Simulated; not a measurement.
# Hg: energies, forces and stress near the listed structure, part 2 of 2

How do energy, forces, pressure and gap of Hg change under moves of single atoms, further strains and shifts, swapped elements, distortions that keep the symmetry? Each case is one self-consistent run.

DFT PBE, scalar-relativistic, plane waves, PAW. Earlier steps stand in the parts before.

## Step 6: A single atom displaced

What differs from the listed cell: atom 2 (Hg) moved by 0.38 Å.

File input.yaml:

```yaml
crystal:
  lattice:
    - [3.4618096384, 0.0, 0.0]
    - [-1.7309048192, 2.9980150899, 0.0]
    - [0.0, 0.0, 5.48754828]
  atoms:
    - { symbol: Hg, position: [0.66666667, 0.33333333, 0.75] }
    - { symbol: Hg, position: [0.33333333, 0.66666667, 0.3183365286] }
basis:
  ecutwfc: 420
kpoints:
  mp_grid: { grid: [12, 12, 8] }
hamiltonian:
  xc: pbe
scf:
  occupations: { method: gaussian, width: 0.05 }
output:
  forces: true
  stress: true
  eigenvalues: true
  populations: true
```

Launch:

```console
> dft run input.yaml --threads 1 --pin off --max-ram 1331MiB --backend cpu --events-out ev --progress --plain --runs-dir out
```

Standard output (excerpt; [...] marks lines left out):

```text
Warning: RAYON_NUM_THREADS=1 ignored (pool sized by the plan → 1); use --threads N
[...]
Pseudopotentials: kind: paw
Pseudopotential: Hg, paw, valence charge 20, recommended cutoff 420 eV (normal), Hg.paw
Functional definition: PBE
[...]
Crystal: 2 atoms, lattice volume = 56.953 Å³
Basis set: ecut = 420 eV, 1093 PW (Γ), exchange–correlation on 48×48×80 points (8 copies of the dense FFT grid, shifted against one another)
Bands: 24, of which v1, the nominal top of the filled ones, is band 20 counted from 1 (19 counted from 0)
Symmetry: 12 space group operations
Space group: P-3m1 (ITA 164), of the structure as read, at distance tolerance 3.8e-5 Å
k-points: 131 of 1152
[...]
SCF iter   1: F=—  HF=-27626.797579 eV  |F-HF|=—  |Δ(HF+E_count)|=         —  Δρ=2.30e-3  dr2=3.15e-3  ethr=1.77e-3  ⟨swp⟩=5.9  Hψ=12144  notcnv=0
[...]
SCF iter   6: F=-27626.798791 eV  HF=-27626.798791 eV  |F-HF|=1.36e-9  |Δ(HF+E_count)|=   4.31e-7  Δρ=4.44e-6  dr2=8.81e-9  ethr=2.50e-10  ⟨swp⟩=6.2  Hψ=12817  notcnv=0
[...]
SCF converged after 6 iterations
Free energy (F): -27626.798791 eV
[...]
E sigma→0 (E₀):  -27626.798504 eV
Entropy (-TS):   -0.000573 eV (-0.287 meV/atom)
Fermi energy:    11.087842 eV
[...]
--- Forces (eV/Å), atoms counted from 1 ---
  atom   1  Hg     0.00000000     0.00000000     0.60489680
  atom   2  Hg     0.00000000    -0.00000000    -0.60489680
[...]
--- Stress (GPa, compression-positive) ---
        2.064045       0.000000       0.000000
       -0.000000       2.064045      -0.000000
        0.000000      -0.000000       2.641245
  P = ⅓ Tr σ = 2.2564 GPa (22.564 kbar)
--- Band table (eV; the first three rows and the last of 131) ---
[... band rows left out ...]
[...]
--- Löwdin populations: 2 sites ---
  site symbol       q [e]
     0     Hg     19.8482
     1     Hg     19.8482
  spilling = 0.007589 (of n_electrons = 40.000000)
```

Wall time 17 s (1 thread of an x86-64 CPU, shared host); peak memory 0.42 GiB.

By site:

| atom | Löwdin electrons |
| --- | --- |
| Hg1 | 19.85 |
| Hg2 | 19.85 |

The Löwdin counts miss 0.30 of the 40 electrons, which the atomic orbitals do not span, so they are no charges.

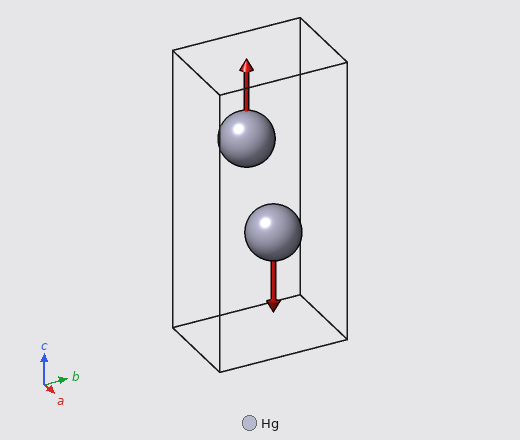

The distorted cell with the forces as red arrows; the longest stands for 0.60 eV/Å.

## Step 7: A change within a subgroup

The change: strain xx, yy, zz, yz, xz, xy = +3.8, +3.8, +6.8, +0.0, +0.0, +0.0 %; atoms moved by 0.15 Å root mean square, at most 0.15 Å.

File input.yaml:

```yaml
crystal:
  lattice:
    - [3.5918005903, 0.0, 0.0]
    - [-1.7959002952, 3.1105905565, 0.0]
    - [0.0, 0.0, 5.8582321663]
  atoms:
    - { symbol: Hg, position: [0.66666667, 0.33333333, 0.7226653886] }
    - { symbol: Hg, position: [0.33333333, 0.66666667, 0.2773346114] }
basis:
  ecutwfc: 420
kpoints:
  mp_grid: { grid: [12, 12, 8] }
hamiltonian:
  xc: pbe
scf:
  occupations: { method: gaussian, width: 0.05 }
output:
  forces: true
  stress: true
  eigenvalues: true
  populations: true
```

Launch:

```console
> dft run input.yaml --threads 1 --pin off --max-ram 1331MiB --backend cpu --events-out ev --progress --plain --runs-dir out
```

Standard output (excerpt; [...] marks lines left out):

```text
Warning: RAYON_NUM_THREADS=1 ignored (pool sized by the plan → 1); use --threads N
[...]
[... 3 set-up lines as earlier in the session ...]
[...]
Crystal: 2 atoms, lattice volume = 65.452 Å³
Basis set: ecut = 420 eV, 1279 PW (Γ), exchange–correlation on 50×50×80 points (8 copies of the dense FFT grid, shifted against one another)
Bands: 24, of which v1, the nominal top of the filled ones, is band 20 counted from 1 (19 counted from 0)
[... 1 set-up line as earlier in the session ...]
Space group: P-3m1 (ITA 164), of the structure as read, at distance tolerance 4.0e-5 Å
k-points: 131 of 1152
[...]
SCF iter   1: F=—  HF=-27626.883046 eV  |F-HF|=—  |Δ(HF+E_count)|=         —  Δρ=1.77e-3  dr2=2.54e-3  ethr=1.77e-3  ⟨swp⟩=5.9  Hψ=12114  notcnv=0
[...]
SCF iter   6: F=-27626.884311 eV  HF=-27626.884311 eV  |F-HF|=2.38e-8  |Δ(HF+E_count)|=   3.11e-7  Δρ=5.42e-6  dr2=1.93e-8  ethr=2.50e-10  ⟨swp⟩=5.6  Hψ=12590  notcnv=0
[...]
SCF converged after 6 iterations
Free energy (F): -27626.884311 eV
[...]
E sigma→0 (E₀):  -27626.884311 eV
Fermi energy:    8.849141 eV
[...]
--- Forces (eV/Å), atoms counted from 1 ---
  atom   1  Hg     0.00000000     0.00000000     0.20581128
  atom   2  Hg    -0.00000000    -0.00000000    -0.20581128
[...]
--- Stress (GPa, compression-positive) ---
        0.148978      -0.000000       0.000000
       -0.000000       0.148978       0.000000
        0.000000       0.000000       0.079011
  P = ⅓ Tr σ = 0.1257 GPa (1.257 kbar)
--- Band table (eV; the first three rows and the last of 131) ---
  k-point 0: bands = ["-104.8169", "-104.8166", "-53.2735", "-53.2637", "-53.2637", "-53.2623", "-53.2611", "-53.2611", "2.4536", "2.6564", "3.1144", "3.1144", "3.1157", "3.1157", "3.1532", "3.3655", "3.3655", "3.7083", "3.7083", "7.2660", "9.0704", "19.2179", "19.2179", "21.1108"]
[...]
--- Löwdin populations: 2 sites ---
  site symbol       q [e]
     0     Hg     19.9016
     1     Hg     19.9016
  spilling = 0.004918 (of n_electrons = 40.000000)
```

It took 17 s on 1 thread of an x86-64 CPU, shared host; peak memory 0.43 GiB.

Site by site:

| atom | Löwdin electrons |
| --- | --- |
| Hg1 | 19.90 |
| Hg2 | 19.90 |

The Löwdin counts miss 0.20 of the 40 electrons, which the atomic orbitals do not span, so they are no charges.

## Step 8: A single atom displaced

The change: atom 1 (Hg) moved by 0.15 Å.

File input.yaml:

```yaml
crystal:
  lattice:
    - [3.4618096384, 0.0, 0.0]
    - [-1.7309048192, 2.9980150899, 0.0]
    - [0.0, 0.0, 5.48754828]
  atoms:
    - { symbol: Hg, position: [0.6984695662, 0.3782263662, 0.7605256477] }
    - { symbol: Hg, position: [0.33333333, 0.66666667, 0.25] }
basis:
  ecutwfc: 420
kpoints:
  mp_grid: { grid: [12, 12, 8] }
hamiltonian:
  xc: pbe
scf:
  occupations: { method: gaussian, width: 0.05 }
output:
  forces: true
  stress: true
  eigenvalues: true
  populations: true
```

Launch:

```console
> dft run input.yaml --threads 1 --pin off --max-ram 1331MiB --backend cpu --events-out ev --progress --plain --runs-dir out
```

Standard output (excerpt; [...] marks lines left out):

```text
Warning: RAYON_NUM_THREADS=1 ignored (pool sized by the plan → 1); use --threads N
[...]
[... 3 set-up lines as earlier in the session ...]
[...]
Crystal: 2 atoms, lattice volume = 56.953 Å³
Basis set: ecut = 420 eV, 1093 PW (Γ), exchange–correlation on 48×48×80 points (8 copies of the dense FFT grid, shifted against one another)
Bands: 24, of which v1, the nominal top of the filled ones, is band 20 counted from 1 (19 counted from 0)
Symmetry: 2 space group operations
Space group: P-1 (ITA 2), of the structure as read, at distance tolerance 3.8e-5 Å
k-points: 580 of 1152
[...]
SCF iter   1: F=—  HF=-27626.901627 eV  |F-HF|=—  |Δ(HF+E_count)|=         —  Δρ=2.00e-3  dr2=2.05e-3  ethr=1.77e-3  ⟨swp⟩=5.9  Hψ=53350  notcnv=0
[...]
SCF iter   6: F=-27626.902671 eV  HF=-27626.902671 eV  |F-HF|=7.54e-8  |Δ(HF+E_count)|=   1.09e-6  Δρ=9.64e-6  dr2=7.14e-8  ethr=2.50e-10  ⟨swp⟩=5.9  Hψ=56380  notcnv=0
[...]
SCF converged after 6 iterations
Free energy (F): -27626.902671 eV
[...]
E sigma→0 (E₀):  -27626.902466 eV
Entropy (-TS):   -0.000409 eV (-0.205 meV/atom)
Fermi energy:    11.028719 eV
[...]
--- Forces (eV/Å), atoms counted from 1 ---
  atom   1  Hg    -0.00342965    -0.01020397    -0.08475944
  atom   2  Hg     0.00342965     0.01020397     0.08475944
[...]
--- Stress (GPa, compression-positive) ---
        1.016902       0.043129       0.015892
        0.043129       0.738246       0.040492
        0.015892       0.040492       0.926904
  P = ⅓ Tr σ = 0.8940 GPa (8.940 kbar)
--- Band table (eV; the first three rows and the last of 580) ---
[... band rows left out ...]
[...]
--- Löwdin populations: 2 sites ---
  site symbol       q [e]
     0     Hg     19.8555
     1     Hg     19.8555
  spilling = 0.007223 (of n_electrons = 40.000000)
```

Run time: 69 s. Hardware: 1 thread of an x86-64 CPU, shared host; peak memory 0.75 GiB.

Site by site:

| atom | Löwdin electrons |
| --- | --- |
| Hg1 | 19.86 |
| Hg2 | 19.86 |

The Löwdin counts miss 0.29 of the 40 electrons, which the atomic orbitals do not span, so they are no charges.

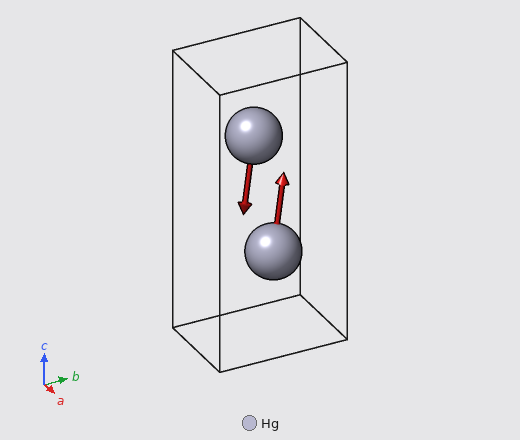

The distorted cell with the forces as red arrows; the longest stands for 0.09 eV/Å.

## Step 9: A distortion of lower symmetry

Against the listed cell: strain xx, yy, zz, yz, xz, xy = +0.9, -0.5, -2.7, -2.0, +0.0, +0.0 %; atoms moved by 0.06 Å root mean square, at most 0.06 Å.

File input.yaml:

```yaml
crystal:
  lattice:
    - [3.4938659957, 0.0, 0.0]
    - [-1.7469329978, 2.9841042999, -0.0599603018]
    - [0.0, -0.1097509656, 5.3398783558]
  atoms:
    - { symbol: Hg, position: [0.6733185528, 0.3466370955, 0.7581683202] }
    - { symbol: Hg, position: [0.3266814472, 0.6533629045, 0.2418316798] }
basis:
  ecutwfc: 420
kpoints:
  mp_grid: { grid: [12, 12, 8] }
hamiltonian:
  xc: pbe
scf:
  occupations: { method: gaussian, width: 0.05 }
output:
  forces: true
  stress: true
  eigenvalues: true
```

Launch:

```console
> dft run input.yaml --threads 1 --pin off --max-ram 1331MiB --backend cpu --events-out ev --progress --plain --runs-dir out
```

Standard output (excerpt; [...] marks lines left out):

```text
Warning: RAYON_NUM_THREADS=1 ignored (pool sized by the plan → 1); use --threads N
[...]
[... 3 set-up lines as earlier in the session ...]
[...]
Crystal: 2 atoms, lattice volume = 55.651 Å³
Basis set: ecut = 420 eV, 1087 PW (Γ), exchange–correlation on 48×48×72 points (8 copies of the dense FFT grid, shifted against one another)
Bands: 24, of which v1, the nominal top of the filled ones, is band 20 counted from 1 (19 counted from 0)
Symmetry: 4 space group operations
Space group: C2/m (ITA 12), of the structure as read, at distance tolerance 3.8e-5 Å
k-points: 320 of 1152
[...]
SCF iter   1: F=—  HF=-27626.886565 eV  |F-HF|=—  |Δ(HF+E_count)|=         —  Δρ=2.01e-3  dr2=1.93e-3  ethr=1.77e-3  ⟨swp⟩=5.9  Hψ=29578  notcnv=0
[...]
SCF iter   6: F=-27626.887641 eV  HF=-27626.887641 eV  |F-HF|=6.34e-8  |Δ(HF+E_count)|=   8.69e-7  Δρ=8.77e-6  dr2=5.59e-8  ethr=2.50e-10  ⟨swp⟩=5.7  Hψ=30981  notcnv=0
[...]
SCF converged after 6 iterations
Free energy (F): -27626.887641 eV
[...]
E sigma→0 (E₀):  -27626.887400 eV
Entropy (-TS):   -0.000482 eV (-0.241 meV/atom)
Fermi energy:    11.475325 eV
[...]
--- Forces (eV/Å), atoms counted from 1 ---
  atom   1  Hg    -0.00000000    -0.01071536    -0.16318927
  atom   2  Hg     0.00000000     0.01071536     0.16318927
[...]
--- Stress (GPa, compression-positive) ---
        1.226497      -0.000000       0.000000
       -0.000000       0.965723       0.244284
        0.000000       0.244284       1.554655
  P = ⅓ Tr σ = 1.2490 GPa (12.490 kbar)
--- Band table (eV; the first three rows and the last of 320) ---
  k-point 0: bands = ["-102.5580", "-102.5574", "-51.0186", "-51.0029", "-51.0001", "-50.9974", "-50.9973", "-50.9962", "4.0129", "4.6727", "5.3076", "5.3505", "5.3803", "5.3870", "5.4799", "5.4926", "5.5823", "6.0380", "6.1375", "10.5164", "11.1660", "21.9739", "22.4160", "23.8134"]
[...]
```

It took 27 s on 1 thread of an x86-64 CPU, shared host; peak memory 0.57 GiB.

## Step 10: Results

What follows sums up all 2 parts.

| step | case | energy (meV/atom) | pressure (GPa) | largest force (eV/Å) | gap on the mesh (eV) |
| --- | --- | --- | --- | --- | --- |
| 3 | substitution of an element, cell strained: Hg → Cd | n/a | -3.9 | 0.00 | 0.00 |
| 4 | a change within the space group | +0.0 | 0.9 | 0.00 | 0.00 |
| 5 | one atom moved | +1.1 | 0.8 | 0.05 | 0.00 |
| 6 | a single atom displaced | +50.6 | 2.3 | 0.60 | 0.00 |
| 7 | a change within a subgroup | +7.7 | 0.1 | 0.21 | 0.45 |
| 8 | a single atom displaced | -1.4 | 0.9 | 0.09 | 0.00 |
| 9 | a distortion of lower symmetry | +6.1 | 1.2 | 0.16 | 0.00 |

Energies are counted from step 4, with the smearing taken to zero. Other atoms or functionals have another zero of energy (n/a). A gap of 0.00 means none on the mesh at this level.

Among the distorted cells of the listed formula and level the largest force, 0.60 eV/Å, comes in step 6, shared by 2 atoms. Among the distorted cells of the listed formula and level the gap runs from none (metal) to 0.45 eV. Spin-orbit coupling is left out, which matters for the bands of Hg.

These are semilocal Kohn-Sham gaps, which aren't the measured quantity. Such gaps usually fall short of the measured ones; spin-orbit coupling, left out here, narrows gaps with Hg, so the two errors partly cancel.
